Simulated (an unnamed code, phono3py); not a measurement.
# KBr: how well the lattice conducts heat

KBr, cubic, space group Fm3̄m (No. 225); a = 6.372 Å. LDA force constants from the unnamed code, conductivity by phono3py, at the computed lattice constants; third-order terms from a 3 × 3 × 3 supercell, between atoms up to 4.7 Å apart, 17 × 17 × 17 phonon wavevectors.

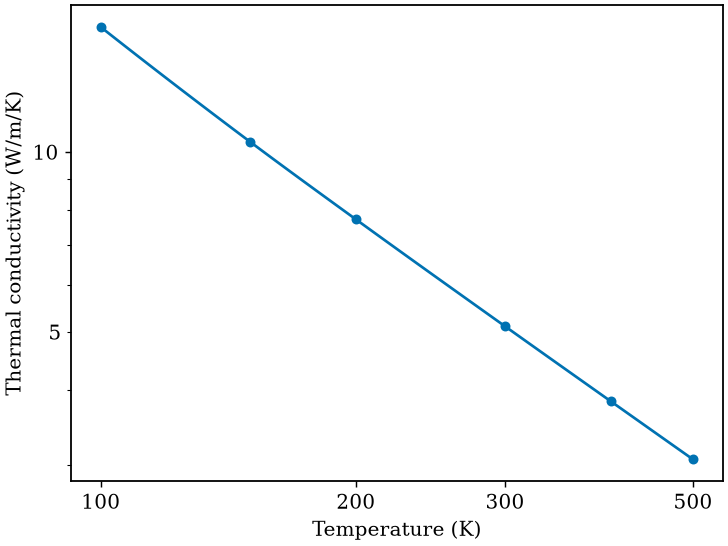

At 300 K the lattice conducts 5.1 W/m/K. From 300 K up the conductivity falls as T to the power −1.00, close to the 1/T that scattering between three phonons gives. Three-phonon scattering and scattering by natural isotopes are included in the relaxation-time approximation, which counts normal processes as resistive and so tends to lie low. Four-phonon processes, which would lower the values, aren't included, nor are surfaces and defects, which limit real samples at low temperature.

Measured cost of the runs behind these results (LDA, KBr, 2 atoms in the unit cell, third-order supercell 3×3×3, dense mesh 17×17×17), all on 16 threads of Arm Neoverse N1, shared host:

| program | run | k-mesh | cutoff | q-mesh | supercell | wall time |
| --- | --- | --- | --- | --- | --- | --- |
| unnamed code | finite-displacement phonons and thermal conductivity | 6×6×6 | 420 eV | 6×6×6 | – | 19 min |
| phono3py | three-phonon scattering from given force constants | – | – | – | 6×6×6 | 18 s |
